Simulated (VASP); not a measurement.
# How strain moves the gap of CdCu2SnS4, part 2 of 4

How do the gap and the pressure of CdCu2SnS4 answer to a change of volume or shape? All runs use LDA. Left out of this account: 1 further run (fields: a reference on another mesh). The start is a computed cell from the Materials Project.

VASP 6.6.1; LDA, no spin polarisation; plane waves and PAW (Cd, Cu, Sn_d, S).

Still holding for the runs below: This run has no spin polarisation, although Cu can carry a moment. Spin-orbit coupling is off here; with elements this heavy it splits and shifts levels by tenths of an eV or more.

So far. Step 2 (Bands, cell as listed): At the points sampled the bands stay 0.01 eV apart, which the smearing bridges, so the run fills both edges in part.

### Step 3. Bands, volume times 1.04

The cell is expanded evenly, with fractional positions held.

Input file INCAR:

```
SYSTEM = CdCu2SnS4
PREC = Accurate
ENCUT = 400
EDIFF = 1E-06
NELM = 100
ISMEAR = -1
SIGMA = 0.05
LREAL = .FALSE.
ALGO = Normal
GGA = CA
NBANDS = 56
LASPH = .TRUE.
LORBIT = 11
LWAVE = .FALSE.
LCHARG = .FALSE.
KPAR = 8
```

Input file POSCAR:

```
CdCu2SnS4
1.0
   -2.8461207919      2.8461207919      5.5656554215
    2.8461207919     -2.8461207919      5.5656554215
    2.8461207919      2.8461207919     -5.5656554215
Cd Cu Sn S
1 2 1 4
Direct
    0.0000000000      0.0000000000      0.0000000000
    0.7500000000      0.2500000000      0.5000000000
    0.2500000000      0.7500000000      0.5000000000
    0.5000000000      0.5000000000      0.0000000000
    0.3986060000      0.8818200000      0.0000000000
    0.8818200000      0.3986060000      0.0000000000
    0.6013940000      0.6013940000      0.4832140000
    0.1181800000      0.1181800000      0.5167860000
```

Input file KPOINTS:

```
Automatic mesh
0
Gamma
8 8 8
0 0 0
```

Input file KPOINTS_OPT:

```
Line mode
12
Line-mode
Reciprocal
  0.00000000   0.00000000   0.00000000 GAMMA
  0.00000000   0.00000000   0.50000000 X

  0.00000000   0.00000000   0.50000000 X
 -0.13075070   0.13075070   0.50000000 Y

 -0.13075070   0.13075070   0.50000000 Y
 -0.31537535   0.31537535   0.31537535 S

 -0.31537535   0.31537535   0.31537535 S
  0.00000000   0.00000000   0.00000000 GAMMA

  0.00000000   0.00000000   0.00000000 GAMMA
  0.50000000   0.50000000  -0.50000000 Z

  0.50000000   0.50000000  -0.50000000 Z
  0.31537535   0.68462465  -0.31537535 S1

  0.31537535   0.68462465  -0.31537535 S1
  0.00000000   0.50000000   0.00000000 N

  0.00000000   0.50000000   0.00000000 N
  0.25000000   0.25000000   0.25000000 P

  0.25000000   0.25000000   0.25000000 P
  0.50000000   0.50000000  -0.13075070 Y1

  0.50000000   0.50000000  -0.13075070 Y1
  0.50000000   0.50000000  -0.50000000 Z

  0.00000000   0.00000000   0.50000000 X
  0.25000000   0.25000000   0.25000000 P
```

Potentials, in the order of the species: Cd, Cu, Sn_d and S (LDA family, release 64).

The run is started by

```sh
> mpirun -np 8 vasp_std
```

Output:

```text
[banner, memory and clock lines left out]
running    8 mpi-ranks, on    1 nodes
 distrk:  each k-point on    1 cores,    8 groups
 distr:  one band on    1 cores,    1 groups

 POSCAR found type information on POSCAR CdCuSnS
 POSCAR found :  4 types and       8 ions
 [... a notice as in an earlier step ...]

 LDA part: xc-table for (Slater(with rela. corr.)+CA(PZ))
 , standard interpolation
 POSCAR, INCAR and KPOINTS ok, starting setup
 FFT: planning ... GRIDC
 FFT: planning ... GRID_SOFT
 FFT: planning ... GRID
 WAVECAR not read
 entering main loop
       N       E                     dE             d eps       ncg     rms          rms(c)
DAV:   1     0.673677569205E+03    0.67368E+03   -0.25985E+04  7040   0.127E+03
DAV:   2     0.705150113479E+02   -0.60316E+03   -0.56271E+03  6752   0.390E+02
DAV:   3    -0.325763991832E+02   -0.10309E+03   -0.98676E+02  7888   0.150E+02
DAV:   4    -0.394175133906E+02   -0.68411E+01   -0.67674E+01  8496   0.413E+01
DAV:   5    -0.397589575413E+02   -0.34144E+00   -0.34117E+00  9784   0.969E+00    0.170E+01
DAV:   6    -0.398524781823E+02   -0.93521E-01   -0.29797E+01  9464   0.777E+01    0.125E+01
DAV:   7    -0.371770478433E+02    0.26754E+01   -0.94185E+00  9024   0.667E+01    0.747E+00
DAV:   8    -0.372539715601E+02   -0.76924E-01   -0.21837E+00 10560   0.175E+01    0.371E+00
DAV:   9    -0.371837583101E+02    0.70213E-01   -0.10846E+00  9384   0.162E+01    0.130E+00
DAV:  10    -0.371507558361E+02    0.33002E-01   -0.12451E-01  9328   0.689E+00    0.201E-01
DAV:  11    -0.371524316165E+02   -0.16758E-02   -0.18291E-02  7864   0.480E-01    0.169E-01
DAV:  12    -0.371524859331E+02   -0.54317E-04   -0.85314E-04 10368   0.233E-01    0.111E-01
DAV:  13    -0.371524640803E+02    0.21853E-04   -0.20093E-04  9576   0.246E-01    0.482E-02
DAV:  14    -0.371524621038E+02    0.19765E-05   -0.44353E-05 10288   0.839E-02    0.210E-02
DAV:  15    -0.371524626290E+02   -0.52523E-06   -0.86316E-06  9888   0.478E-02
   1 F= -.37152463E+02 E0= -.37151928E+02  d E =-.106951E-02
 Start KPOINTS_OPT (optional k-point list driver)
k-point batch [1-59\132]
       N       E                     dE             ncg
DAV:   1     0.261524521283E+05   -0.34427E+05     7096
DAV:   2    -0.908662258100E+04   -0.35239E+05     6784
DAV:   3    -0.151670520102E+05   -0.60804E+04     7976
DAV:   4    -0.155651574203E+05   -0.39811E+03     8192
DAV:   5    -0.155837885217E+05   -0.18631E+02     9552
DAV:   6    -0.155844024632E+05   -0.61394E+00     9360
DAV:   7    -0.155844157666E+05   -0.13303E-01     9872
DAV:   8    -0.155844161124E+05   -0.34577E-03     9344
DAV:   9    -0.155844161199E+05   -0.75011E-05     6464
DAV:  10    -0.155844161209E+05   -0.10429E-05     5256
DAV:  11    -0.155844161214E+05   -0.50527E-06     4720
[...]
k-point batch [119-132\132]
       N       E                     dE             ncg
DAV:   1     0.706668174402E+05   -0.14865E+05     1656
DAV:   2     0.623145721572E+05   -0.83522E+04     1616
DAV:   3     0.608653506153E+05   -0.14492E+04     1848
DAV:   4     0.607677250900E+05   -0.97626E+02     1992
DAV:   5     0.607633676812E+05   -0.43574E+01     2240
DAV:   6     0.607632188489E+05   -0.14883E+00     2320
DAV:   7     0.607632161322E+05   -0.27167E-02     2368
DAV:   8     0.607632160552E+05   -0.77013E-04     2264
DAV:   9     0.607632160536E+05   -0.15727E-05     1576
DAV:  10     0.607632160534E+05   -0.23811E-06     1240
```

Wall time 2.5 min (8 MPI ranks of AMD EPYC 9R45, shared host); peak memory 5.5 GiB.

From OUTCAR (step 3):

```text
  LATTYP: Found a body centered tetragonal cell.
 ALAT       =     5.6922415838
 C/A-ratio  =     1.9555232643

The static configuration has the point symmetry D_2d.

 Found     59 irreducible k-points:

   ENCUT  =  400.0 eV  29.40 Ry    5.42 a.u.  11.20 11.20 11.20*2*pi/ulx,y,z

   NELECT =      72.0000    total number of electrons

 E-fermi :   3.8157

 k-point     1 :       0.0000    0.0000    0.0000
  band No.  band energies     occupation
    ...
     33       2.3003      2.00000
     34       3.4479      1.99872
     35       3.6850      1.86337
     36       3.6850      1.86337
     37       3.6865      1.85957
     38       5.7827      0.00000
     39       6.4826      0.00000
     40       7.0669      0.00000
     41       7.1987      0.00000
     42       7.1987      0.00000
    ...

 k-point     2 :       0.1250    0.0000    0.0000
  band No.  band energies     occupation
    ...
     32       2.2757      2.00000
     33       2.3912      2.00000
     34       3.0811      2.00000
     35       3.5624      1.98747
     36       3.6415      1.94045
     37       4.1129      0.00522
     38       5.9691      0.00000
     39       6.3524      0.00000
     40       7.1086      0.00000
     41       7.1732      0.00000
    ...

  Total       -8.2164942     -8.2164942     -7.9254927      0.0000000      0.0000000     -0.0000000
  in kB      -72.9985400    -72.9985400    -70.4131693      0.0000000      0.0000000     -0.0000000
  external PRESSURE =     -72.1367497 kB  Pullay stress =       0.0000000 kB

  energy-cutoff  :      400.00
  volume of cell :      180.34
      direct lattice vectors                 reciprocal lattice vectors
    -2.846120792  2.846120792  5.565655421     0.000000000  0.175677716  0.089836679
     2.846120792 -2.846120792  5.565655421     0.175677716  0.000000000  0.089836679
     2.846120792  2.846120792 -5.565655421     0.175677716  0.175677716  0.000000000

 POSITION                                       TOTAL-FORCE (eV/Angst)
 -----------------------------------------------------------------------------------
      0.00000      0.00000      0.00000         0.000000     -0.000000     -0.000000
     -0.00000      2.84612      2.78283         0.000000     -0.000000      0.000000
      2.84612     -0.00000      2.78283         0.000000     -0.000000      0.000000
      0.00000      0.00000      5.56566         0.000000     -0.000000      0.000000
      1.37529     -1.37529      7.12641         0.040413     -0.040413      0.036124
     -1.37529      1.37529      7.12641        -0.040413      0.040413      0.036124
      1.37529      1.37529      4.00490         0.040413      0.040413     -0.036124
      1.47084      1.47084     -1.56075        -0.040413     -0.040413     -0.036124
 -----------------------------------------------------------------------------------
    total drift:                               -0.000001     -0.000001     -0.000002

  FREE ENERGIE OF THE ION-ELECTRON SYSTEM (eV)
  ---------------------------------------------------
  free  energy   TOTEN  =       -37.1524626290 eV

  energy  without entropy=      -37.1513931238  energy(sigma->0) =      -37.15192788

 total charge
# of ion       s       p       d       tot
------------------------------------------
    1        0.440   0.286   9.544  10.269
    2        0.357   0.329   9.261   9.947
    3        0.357   0.329   9.261   9.947
    4        1.137   1.032  10.071  12.240
    5        1.336   2.317   0.000   3.654
    6        1.336   2.317   0.000   3.654
    7        1.336   2.317   0.000   3.654
    8        1.336   2.317   0.000   3.654
--------------------------------------------------
tot          7.637  11.245  38.136  57.018

[... 3 parts as in an earlier step ...]

[... 7 further parts left out ...]
```

This step gave:

```
SCF cycles              : 15
free energy (TOTEN)     : -37.15 eV
energy at zero smearing : -37.15 eV
Fermi energy            : 3.816 eV
pressure                : -7.214 GPa
```

Electronic bands along the path, in eV, zero at the Fermi level; # counts the bands kept:

| point | #24 | #25 | #26 | #27 | #28 | #29 | #30 | #31 |
| --- | --- | --- | --- | --- | --- | --- | --- | --- |
| Γ | -1.51 | -0.37 | -0.13 | -0.13 | -0.13 | 1.97 | 2.67 | 3.25 |
| X | -1.17 | -0.59 | -0.51 | -0.43 | 0.34 | 2.13 | 2.25 | 3.72 |
| Y | -1.24 | -0.85 | -0.64 | -0.53 | 0.65 | 2.34 | 2.44 | 3.42 |
| S | -1.25 | -1.21 | -0.86 | -0.61 | 1.20 | 2.18 | 2.77 | 2.90 |
| Γ | -1.51 | -0.37 | -0.13 | -0.13 | -0.13 | 1.97 | 2.67 | 3.25 |
| Z | -1.32 | -1.25 | -0.64 | -0.64 | 1.22 | 1.90 | 1.90 | 2.23 |
| S1 | -1.25 | -1.21 | -0.86 | -0.61 | 1.20 | 2.18 | 2.77 | 2.90 |
| N | -1.26 | -1.08 | -0.82 | -0.78 | 1.15 | 2.50 | 3.08 | 3.27 |
| P | -0.87 | -0.87 | -0.58 | -0.52 | 0.66 | 1.81 | 2.97 | 2.97 |
| Y1 | -1.24 | -0.85 | -0.64 | -0.53 | 0.65 | 2.34 | 2.44 | 3.42 |
| Z | -1.32 | -1.25 | -0.64 | -0.64 | 1.22 | 1.90 | 1.90 | 2.23 |
| jump to X | -1.17 | -0.59 | -0.51 | -0.43 | 0.34 | 2.13 | 2.25 | 3.72 |
| P | -0.87 | -0.87 | -0.58 | -0.52 | 0.66 | 1.81 | 2.97 | 2.97 |

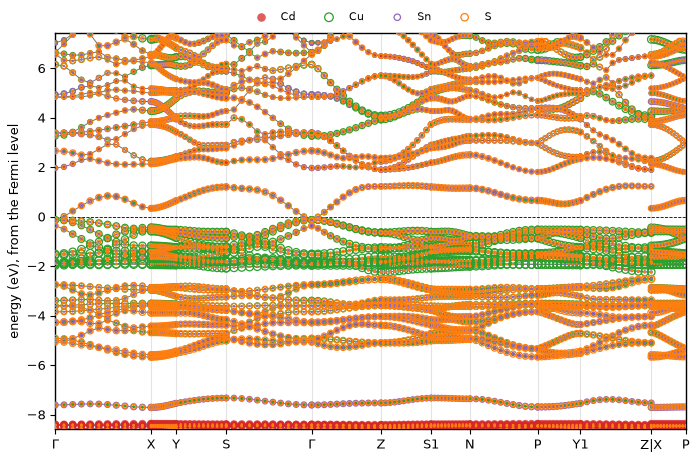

Electronic bands along the path; dots are coloured as in the legend, and their area grows with the weight.

There is no gap at this level: valence and conduction bands touch or overlap by little. The pressure is -7.21 GPa.

### Step 4. Bands, volume times 1.08

The cell is expanded evenly, with fractional positions held.

INCAR is that of step 3.

Changes to POSCAR since step 3:

```diff
@@ -2,5 +2,5 @@
 1.0
-   -2.8461207919      2.8461207919      5.5656554215
-    2.8461207919     -2.8461207919      5.5656554215
-    2.8461207919      2.8461207919     -5.5656554215
+   -2.8821514623      2.8821514623      5.6361142358
+    2.8821514623     -2.8821514623      5.6361142358
+    2.8821514623      2.8821514623     -5.6361142358
 Cd Cu Sn S
```

KPOINTS is that of step 3.

KPOINTS_OPT is that of step 3.

The run is started by

```sh
> mpirun -np 8 vasp_std
```

Output:

```text
[... set-up lines as in an earlier step ...]
 entering main loop
       N       E                     dE             d eps       ncg     rms          rms(c)
DAV:   1     0.665486056818E+03    0.66549E+03   -0.25844E+04  6984   0.125E+03
DAV:   2     0.687181048638E+02   -0.59677E+03   -0.55695E+03  6696   0.384E+02
DAV:   3    -0.323797846169E+02   -0.10110E+03   -0.96865E+02  7992   0.148E+02
DAV:   4    -0.390856710053E+02   -0.67059E+01   -0.66325E+01  8456   0.409E+01
DAV:   5    -0.394162544803E+02   -0.33058E+00   -0.33034E+00  9768   0.946E+00    0.167E+01
DAV:   6    -0.399459316695E+02   -0.52968E+00   -0.31757E+01  9520   0.799E+01    0.127E+01
DAV:   7    -0.368684595477E+02    0.30775E+01   -0.99833E+00  9000   0.657E+01    0.720E+00
DAV:   8    -0.369182432884E+02   -0.49784E-01   -0.26309E+00 10608   0.214E+01    0.392E+00
DAV:   9    -0.368581226378E+02    0.60121E-01   -0.13798E+00  9392   0.175E+01    0.160E+00
DAV:  10    -0.368083459377E+02    0.49777E-01   -0.17538E-01  9408   0.811E+00    0.259E-01
DAV:  11    -0.368107242966E+02   -0.23784E-02   -0.26947E-02  8456   0.592E-01    0.180E-01
DAV:  12    -0.368108099359E+02   -0.85639E-04   -0.11730E-03 10368   0.240E-01    0.129E-01
DAV:  13    -0.368107861380E+02    0.23798E-04   -0.31891E-04  9312   0.310E-01    0.601E-02
DAV:  14    -0.368107773962E+02    0.87418E-05   -0.83285E-05  9712   0.128E-01    0.187E-02
DAV:  15    -0.368107789644E+02   -0.15682E-05   -0.11074E-05 10328   0.479E-02    0.104E-02
DAV:  16    -0.368107779525E+02    0.10119E-05   -0.36281E-06  5976   0.258E-02    0.460E-03
DAV:  17    -0.368107777467E+02    0.20582E-06   -0.71396E-07  4688   0.136E-02
   1 F= -.36810778E+02 E0= -.36810138E+02  d E =-.127977E-02
 Start KPOINTS_OPT (optional k-point list driver)
k-point batch [1-59\132]
       N       E                     dE             ncg
DAV:   1     0.243974156727E+05   -0.36037E+05     7064
DAV:   2    -0.103662870764E+05   -0.34764E+05     6728
DAV:   3    -0.163027538439E+05   -0.59365E+04     7976
DAV:   4    -0.166940558614E+05   -0.39130E+03     8168
DAV:   5    -0.167125959423E+05   -0.18540E+02     9640
DAV:   6    -0.167131503554E+05   -0.55441E+00     9144
DAV:   7    -0.167131667018E+05   -0.16346E-01    10040
DAV:   8    -0.167131670567E+05   -0.35484E-03     9160
DAV:   9    -0.167131670639E+05   -0.72108E-05     6640
DAV:  10    -0.167131670650E+05   -0.11182E-05     5200
DAV:  11    -0.167131670655E+05   -0.52927E-06     4760
[...]
k-point batch [119-132\132]
       N       E                     dE             ncg
DAV:   1     0.692910964067E+05   -0.14949E+05     1680
DAV:   2     0.609273290367E+05   -0.83638E+04     1576
DAV:   3     0.594784008430E+05   -0.14489E+04     1888
DAV:   4     0.593794052153E+05   -0.98996E+02     1952
DAV:   5     0.593748296886E+05   -0.45755E+01     2320
DAV:   6     0.593746922217E+05   -0.13747E+00     2216
DAV:   7     0.593746890636E+05   -0.31582E-02     2408
DAV:   8     0.593746889840E+05   -0.79521E-04     2176
DAV:   9     0.593746889821E+05   -0.19474E-05     1720
DAV:  10     0.593746889818E+05   -0.25352E-06     1296
```

The job ended after 2.6 min (8 MPI ranks; peak memory 5.7 GiB; 18 min of CPU time).

From OUTCAR (step 4):

```text
  LATTYP: Found a body centered tetragonal cell.
 ALAT       =     5.7643029246
 C/A-ratio  =     1.9555232643

The static configuration has the point symmetry D_2d.

 Found     59 irreducible k-points:

   ENCUT  =  400.0 eV  29.40 Ry    5.42 a.u.  11.34 11.34 11.34*2*pi/ulx,y,z

   NELECT =      72.0000    total number of electrons

 E-fermi :   3.4409

 k-point     1 :       0.0000    0.0000    0.0000
  band No.  band energies     occupation
    ...
     33       2.0273      2.00000
     34       2.9799      1.99980
     35       3.3024      1.88210
     36       3.3115      1.86014
     37       3.3115      1.86014
     38       5.4518      0.00000
     39       5.9500      0.00000
     40       6.6708      0.00000
     41       6.7690      0.00000
     42       6.7690      0.00000
    ...

 k-point     2 :       0.1250    0.0000    0.0000
  band No.  band energies     occupation
    ...
     32       1.9829      2.00000
     33       2.1115      2.00000
     34       2.6866      2.00000
     35       3.1943      1.98568
     36       3.2666      1.94056
     37       3.6699      0.02030
     38       5.6249      0.00000
     39       5.8418      0.00000
     40       6.6829      0.00000
     41       6.7412      0.00000
    ...

  Total      -10.5082004    -10.5082004    -10.2323337      0.0000000      0.0000000      0.0000000
  in kB      -89.9012128    -89.9012128    -87.5410794      0.0000000      0.0000000      0.0000000
  external PRESSURE =     -89.1145017 kB  Pullay stress =       0.0000000 kB

  energy-cutoff  :      400.00
  volume of cell :      187.27
      direct lattice vectors                 reciprocal lattice vectors
    -2.882151462  2.882151462  5.636114236     0.000000000  0.173481514  0.088713603
     2.882151462 -2.882151462  5.636114236     0.173481514  0.000000000  0.088713603
     2.882151462  2.882151462 -5.636114236     0.173481514  0.173481514  0.000000000

 POSITION                                       TOTAL-FORCE (eV/Angst)
 -----------------------------------------------------------------------------------
      0.00000      0.00000      0.00000        -0.000000      0.000000     -0.000000
     -0.00000      2.88215      2.81806        -0.000000      0.000000     -0.000000
      2.88215     -0.00000      2.81806        -0.000000      0.000000     -0.000000
      0.00000      0.00000      5.63611        -0.000000      0.000000     -0.000000
      1.39270     -1.39270      7.21663         0.011836     -0.011836     -0.017933
     -1.39270      1.39270      7.21663        -0.011836      0.011836     -0.017933
      1.39270      1.39270      4.05560         0.011836      0.011836      0.017933
      1.48946      1.48946     -1.58051        -0.011836     -0.011836      0.017933
 -----------------------------------------------------------------------------------
    total drift:                               -0.000004     -0.000004     -0.000005

  FREE ENERGIE OF THE ION-ELECTRON SYSTEM (eV)
  ---------------------------------------------------
  free  energy   TOTEN  =       -36.8107777467 eV

  energy  without entropy=      -36.8094979731  energy(sigma->0) =      -36.81013786

 total charge
# of ion       s       p       d       tot
------------------------------------------
    1        0.435   0.266   9.543  10.245
    2        0.346   0.305   9.260   9.911
    3        0.346   0.305   9.260   9.911
    4        1.147   0.990  10.057  12.194
    5        1.338   2.301   0.000   3.639
    6        1.338   2.301   0.000   3.639
    7        1.338   2.301   0.000   3.639
    8        1.338   2.301   0.000   3.639
--------------------------------------------------
tot          7.629  11.069  38.120  56.818

[... 3 parts as in an earlier step ...]

[... 7 further parts left out ...]
```

This step gave:

```
SCF cycles              : 17
free energy (TOTEN)     : -36.81 eV
energy at zero smearing : -36.81 eV
Fermi energy            : 3.441 eV
pressure                : -8.911 GPa
```

Electronic bands along the path, in eV, zero at the Fermi level; # counts the bands kept:

```
    point    #24    #25    #26    #27    #28   #29   #30   #31
        Γ  -1.41  -0.46  -0.14  -0.13  -0.13  2.01  2.51  3.23
        X  -1.10  -0.55  -0.48  -0.41   0.24  2.01  2.20  3.64
        Y  -1.16  -0.80  -0.63  -0.49   0.55  2.23  2.38  3.36
        S  -1.17  -1.13  -0.84  -0.58   1.08  2.18  2.67  2.85
        Γ  -1.41  -0.46  -0.14  -0.13  -0.13  2.01  2.51  3.23
        Z  -1.28  -1.16  -0.60  -0.60   1.12  1.93  1.93  2.22
       S1  -1.17  -1.13  -0.84  -0.58   1.08  2.18  2.67  2.85
        N  -1.20  -1.02  -0.78  -0.74   1.03  2.41  3.03  3.19
        P  -0.82  -0.82  -0.54  -0.48   0.54  1.72  2.90  2.90
       Y1  -1.16  -0.80  -0.63  -0.49   0.55  2.23  2.38  3.36
        Z  -1.28  -1.16  -0.60  -0.60   1.12  1.93  1.93  2.22
jump to X  -1.10  -0.55  -0.48  -0.41   0.24  2.01  2.20  3.64
        P  -0.82  -0.82  -0.54  -0.48   0.54  1.72  2.90  2.90
```

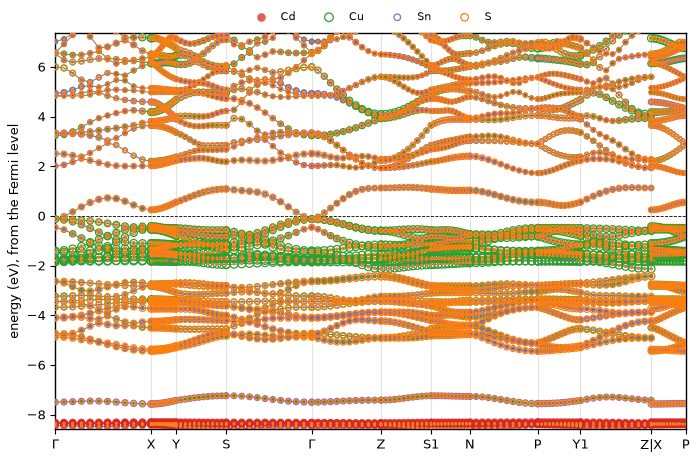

Electronic bands along the path; dots are coloured as in the legend, and their area grows with the weight.

There is no gap at this level: valence and conduction bands touch or overlap by little. The pressure is -8.91 GPa.

(Part 2 of 4 ends here.)

[Lines on the potential files, build, host, timing and source positions are cut from VASP's logs without a mark.]

[Logs are printed without paths, hosts, clocks, repeated set-up lines and the standing remarks that a program may print on its own settings, such as how far it seeks lower states.]

[Hosts, paths, dates, database ids (printed as entryN), source tags and the programs' standing remarks are cut or masked in the printed files.]

[A measured line is paired with the nearest computed mode of its activity, which favours agreement.]

[In band tables of VASP the shares of atoms and orbitals are scaled to a sum of 1 inside the atoms' spheres.]
